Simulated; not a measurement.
**Single-point calculation of La$_{2}$TeI$_{2}$**

The run: single-point calculation of La$_{2}$TeI$_{2}$ (5 atoms in the cell). Method and program: DFT PBE, scalar-relativistic, plane waves, PAW, no spin polarisation.

The structure derives from a Materials Project entry. Figures and captions count atoms from 1; the log counts them from 0 in places.

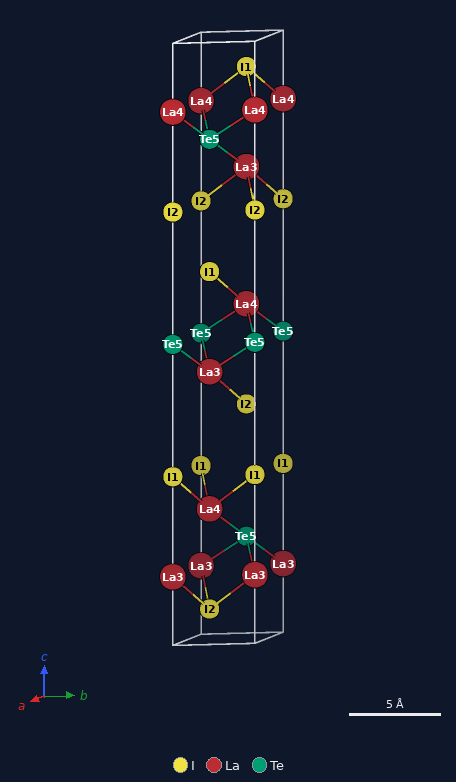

The structure (ball-and-stick view of the cell 3 times as large as that of the calculation, set on its symmetry axes, seen slightly off an axis; atoms are numbered from 1 in the order of the input). Near neighbours in the crystal (not all of them lie inside the picture): I has 3 La at 3.33 Å; La has 3 I at 3.33 Å and 3 Te at 3.18 Å; Te has 6 La at 3.18 Å.

**The input**
```yaml
crystal:
  lattice:
    - [2.29104552, 1.32273575, 11.14058686]
    - [-2.29104552, 1.32273575, 11.14058686]
    - [0.0, -2.64547149, 11.14058686]
  atoms:
    - { symbol: I, position: [0.28018112, 0.28018112, 0.28018112] }
    - { symbol: I, position: [0.71981888, 0.71981888, 0.71981888] }
    - { symbol: La, position: [0.11391073, 0.11391073, 0.11391073] }
    - { symbol: La, position: [0.88608927, 0.88608927, 0.88608927] }
    - { symbol: Te, position: [0.5, 0.5, 0.5] }
basis:
  ecutwfc: 420
kpoints:
  mp_grid: { grid: [6, 6, 6] }
hamiltonian:
  xc: pbe
scf:
  occupations: { method: gaussian, width: 0.1 }
output:
  forces: true
  stress: true
  eigenvalues: true
```

Hardware: 8 threads of Intel Xeon @ 2.70GHz, 189 GiB of memory available, shared host.

Launched with:
```bash
dft run input.yaml --threads 8 --pin off --max-ram 14336MiB --backend cpu --events-out ev --progress --plain --runs-dir out
```

**What the program printed**
```
basis.fft_grid_basis auto: the FFT boxes are laid along the combinations [[1, 0, -1], [0, 1, -1], [0, 0, 1]] of the cell's own vectors, 4.582, 4.582 and 11.450 Å long. The dense box has 32×32×80 points. Along the cell's own vectors, as sized, it would have 80×80×80, 6.25 times as many. Of the 12 symmetry operations that the crystal satisfies within crystal.symmetry.tolerance (time reversal apart; of a slab, those that keep its plane) the dense box along the cell's own vectors carries 12, and the one as laid loses 8 of those. basis.fft_grid_basis: typed keeps the cell's own vectors: state it where this run's energies or levels are differenced outside the engine with another run's, or held beside a run that keeps those vectors.
Engine: dft, x86_64-unknown-linux-gnu
Pseudopotentials: kind: paw
Pseudopotential: I, paw, valence charge 17, recommended cutoff 420 eV (normal), I.paw
Pseudopotential: La, paw, valence charge 11, recommended cutoff 420 eV (normal), La.paw
Pseudopotential: Te, paw, valence charge 16, recommended cutoff 420 eV (normal), Te.paw
Functional definition: PBE
  parameter kappa = 0.804
  parameter beta = 0.06672455060314922
  exchange = pbe_x(kappa = kappa, mu = beta*pi^2/3)
  correlation = pbe_c(beta = beta)
Crystal: 5 atoms, lattice volume = 202.566 Å³
Basis set: ecut = 420 eV, 3973 PW (Γ), FFT grids on a1−a3, a2−a3, a3, exchange–correlation on 64×64×160 points (8 copies of the dense FFT grid, shifted against one another)
Bands: 44, of which v1, the nominal top of the filled ones, is band 36 counted from 1 (35 counted from 0)
Symmetry: 12 space group operations
Space group: R-3m (ITA 166), of the structure as read, at distance tolerance 5.9e-5 Å
k-points: 32 of 216
Non-local potential: I, projectors of the file, l = 0: 2, l = 1: 2, l = 2: 2, l = 3: 2
Non-local potential: La, projectors of the file, l = 0: 3, l = 1: 2, l = 2: 2, l = 3: 3
Non-local potential: Te, projectors of the file, l = 0: 2, l = 1: 2, l = 2: 2, l = 3: 2
PAW form: soft (Blöchl's): semilocal exchange-correlation on the pseudo side does not see the compensation charge
PAW one-centre angular grid: I, 590 points (default); XC on 64 Gauss nodes
PAW one-centre angular grid: La, 590 points (default); XC on 64 Gauss nodes
PAW one-centre angular grid: Te, 590 points (default); XC on 64 Gauss nodes
Initial density: superposition of atomic densities (neutral atoms: chi_scale 0, normalization atom), corrected by the library's trained network
Initial wavefunctions: pseudopotential atomic-orbital guess
Functional: x = pbe(κ = 0.804, μ = 0.2195149727645171), c = pbe(β = 0.06672455060314922)
SCF iter   1: F=—  HF=-34513.636192 eV  |F-HF|=—  |Δ(HF+E_count)|=         —  Δρ=2.90e-3  dr2=8.96e-2  ethr=1.77e-3  ⟨swp⟩=7.3  Hψ=5639  notcnv=0
preconditioner: auto → LDOS  [metal: Δε(μ)=0.000 eV  Ē_g=6.589 eV  σ=0.100 eV  W_gap=0.00  n_scr=44 (ndim 8)  ℏωp=13.3 eV  f_vac=0.089  D(μ)=1.92/eV (n_scr^D=4)  β→1.0]
SCF iter   2: F=—  HF=-34513.623194 eV  |F-HF|=—  |Δ(HF+E_count)|=   1.30e-2  Δρ=2.57e-3  dr2=5.66e-2  ethr=1.24e-4  ⟨swp⟩=4.7  Hψ=3751  notcnv=0  defer=48
SCF iter   3: F=—  HF=-34513.614143 eV  |F-HF|=—  |Δ(HF+E_count)|=   9.05e-3  Δρ=9.65e-4  dr2=8.11e-3  ethr=7.86e-5  ⟨swp⟩=3.6  Hψ=3234  notcnv=0  defer=48
SCF iter   4: F=—  HF=-34513.612814 eV  |F-HF|=—  |Δ(HF+E_count)|=   1.33e-3  Δρ=2.78e-4  dr2=5.26e-4  ethr=1.13e-5  ⟨swp⟩=2.0  Hψ=2291  notcnv=0  defer=48
SCF iter   5: F=—  HF=-34513.612734 eV  |F-HF|=—  |Δ(HF+E_count)|=   7.98e-5  Δρ=8.26e-5  dr2=1.66e-5  ethr=7.30e-7  ⟨swp⟩=2.8  Hψ=2008  notcnv=0  defer=48
SCF iter   6: F=—  HF=-34513.612769 eV  |F-HF|=—  |Δ(HF+E_count)|=   3.48e-5  Δρ=2.45e-5  dr2=1.61e-6  ethr=2.31e-8  ⟨swp⟩=2.2  Hψ=1985  notcnv=0  defer=48
SCF iter   7: F=—  HF=-34513.612770 eV  |F-HF|=—  |Δ(HF+E_count)|=   9.01e-7  Δρ=6.76e-6  dr2=1.32e-7  ethr=2.23e-9  ⟨swp⟩=2.7  Hψ=2792  notcnv=0  defer=48
SCF iter   8: F=-34513.612770 eV  HF=-34513.612770 eV  |F-HF|=1.08e-9  |Δ(HF+E_count)|=   3.02e-8  Δρ=1.97e-6  dr2=1.17e-8  ethr=1.39e-10  ⟨swp⟩=15.3  Hψ=7764  notcnv=0
SCF 1 converged in 8 iterations: F = -34513.612770 eV  dr2 = 1.17e-8
  greatest PAW one-centre occupation: 0.999 electrons in one spin orbital (limit 2), on the I atom at site 1 (counted from 0), in its partial waves of l = 2
```

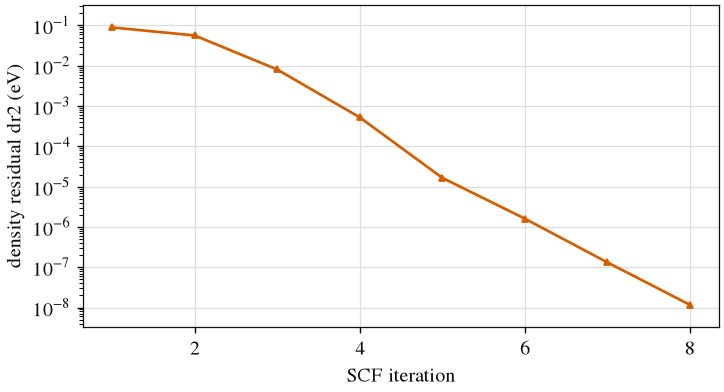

Convergence of the self-consistent field: density residual dr2 against the SCF iteration. The residual falls at every step.

```
SCF converged after 8 iterations
Free energy (F): -34513.612770 eV
Harris-Foulkes:  -34513.612770 eV  (|F-HF|=1.08e-9)
Internal energy: -34513.603013 eV  (E = F + TS)
E sigma→0 (E₀):  -34513.607892 eV
Entropy (-TS):   -0.009757 eV (-1.951 meV/atom)
Fermi energy:    8.629690 eV
--- Per-component energies (eV) ---
  E_band       = -1165.160525
  E_kinetic    = 940.032916
  E_local      = -6752.065397  (includes V_loc(G=0)·N_el)
  E_nonlocal   = -297.516249
  E_hartree    = 3472.250231
  E_xc         = -658.101686
  E_vxc        = -655.286459  (∫ρ·V_xc dr)
  E_paw        = -25130.982748  (= ΣΔE_a)
  E_vpaw       = -1344.826441  (= ΣTr[D̂ρ^β])
  E_aug_tail   = -0.000239  (compensation charges beyond the density's cutoff)
  E_ewald      = -6087.219842
  E_smearing   = -0.009757  (= −TS)
  E_closure    = -0.000000  (closes the sum)
  Σ components = -34513.612770   (vs F -34513.612770, Δ=0.00e0)
--- Forces (eV/Å), atoms counted from 1 ---
  atom   1  I     -0.00000000    -0.00000000    -0.11551720
  atom   2  I      0.00000000     0.00000000     0.11551720
  atom   3  La     0.00000000    -0.00000000    -0.00818819
  atom   4  La    -0.00000000     0.00000000     0.00818819
  atom   5  Te    -0.00000000     0.00000000     0.00000000
  max |Σ_I F_I| component: 1.39e-17 eV/Å
--- Stress (GPa, compression-positive) ---
       -0.444759       0.000000      -0.000000
        0.000000      -0.444759       0.000000
       -0.000000       0.000000      -0.170562
  P = ⅓ Tr σ = -0.3534 GPa (-3.534 kbar)
--- Band table (eV; the first three rows and the last of 32) ---
  k-point 0: bands = ["-37.4279", "-37.4279", "-37.4278", "-37.4278", "-37.4239", "-37.4239", "-37.4239", "-37.4239", "-37.4237", "-37.4237", "-28.8567", "-28.8567", "-28.8329", "-28.8269", "-28.8269", "-24.9926", "-24.9765", "-9.0041", "-8.7271", "-8.6468", "-8.6468", "-8.6362", "-8.6362", "-5.1459", "-4.9503", "-3.1303", "3.7911", "4.1883", "4.7778", "4.7778", "5.2128", "5.2128", "5.8518", "5.8518", "5.8597", "8.8143", "8.8895", "8.8895", "9.3458", "9.6845", "9.6954", "9.6954", "9.7247", "9.7247"]
  k-point 1: bands = ["-37.4279", "-37.4279", "-37.4278", "-37.4278", "-37.4239", "-37.4239", "-37.4239", "-37.4238", "-37.4237", "-37.4236", "-28.8572", "-28.8566", "-28.8328", "-28.8269", "-28.8268", "-24.9883", "-24.9734", "-8.9665", "-8.7666", "-8.7113", "-8.6731", "-8.6711", "-8.6365", "-5.0739", "-4.9278", "-3.1105", "3.9143", "4.1064", "4.7961", "4.9369", "5.0540", "5.1960", "5.2360", "5.6499", "5.6672", "8.4084", "8.9434", "9.1129", "9.5953", "9.6407", "9.6476", "9.6881", "9.6923", "9.6943"]
  k-point 2: bands = ["-37.4279", "-37.4279", "-37.4278", "-37.4277", "-37.4239", "-37.4239", "-37.4238", "-37.4238", "-37.4236", "-37.4236", "-28.8582", "-28.8566", "-28.8326", "-28.8269", "-28.8265", "-24.9791", "-24.9678", "-8.9739", "-8.8569", "-8.7942", "-8.7120", "-8.6683", "-8.6501", "-4.9729", "-4.8935", "-3.0368", "3.8848", "4.2025", "4.3162", "4.7913", "4.9330", "5.0867", "5.1294", "5.3531", "5.5172", "7.8634", "9.2381", "9.4451", "9.4647", "9.6417", "9.6589", "9.6901", "9.6999", "9.7181"]
  k-point 31: bands = ["-37.4279", "-37.4279", "-37.4278", "-37.4278", "-37.4239", "-37.4239", "-37.4239", "-37.4239", "-37.4237", "-37.4237", "-28.8567", "-28.8567", "-28.8329", "-28.8269", "-28.8269", "-24.9926", "-24.9765", "-9.0029", "-8.7287", "-8.6468", "-8.6468", "-8.6362", "-8.6362", "-5.0880", "-5.0132", "-3.1230", "3.5155", "4.7476", "4.7476", "4.9624", "5.2388", "5.2997", "5.2997", "5.7840", "5.7840", "8.8412", "8.8835", "8.8835", "9.3541", "9.7058", "9.7058", "9.7179", "9.7179", "9.7338"]
```

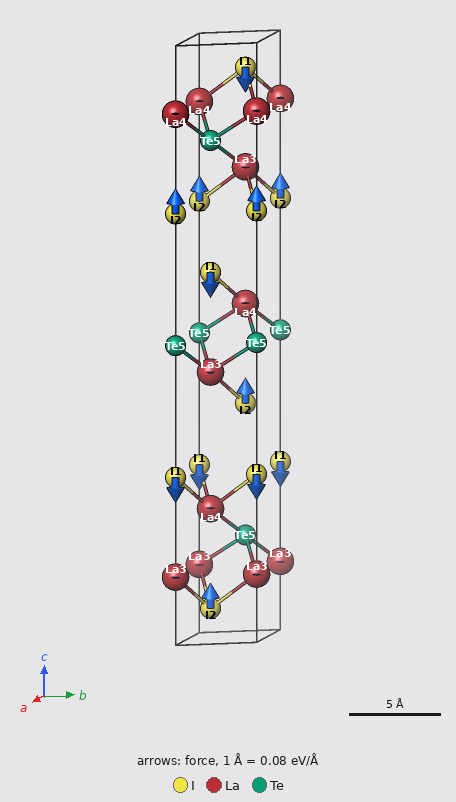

Forces on the atoms as blue arrows (ball-and-stick view of the cell 3 times as large as that of the calculation, set on its symmetry axes, seen slightly off an axis; atoms are numbered from 1 in the order of the input). The largest act on I1, I2 (0.12 eV/Å). The geometry is not a stationary point of this energy.

**Key numbers**

- outcome: converged
- space group (tolerance 0.01 Å): R-3m (166)
- electrons treated: 72
- free energy: −34513.6128 eV
- Fermi energy: 8.630 eV
- gap on the k-point mesh: none (metallic)
- pressure: −0.35 GPa
- largest force (length of the vector): 0.116 eV/Å
- wall time: 5.5 s (CPU time 33 s)
- peak memory: 0.93 GiB
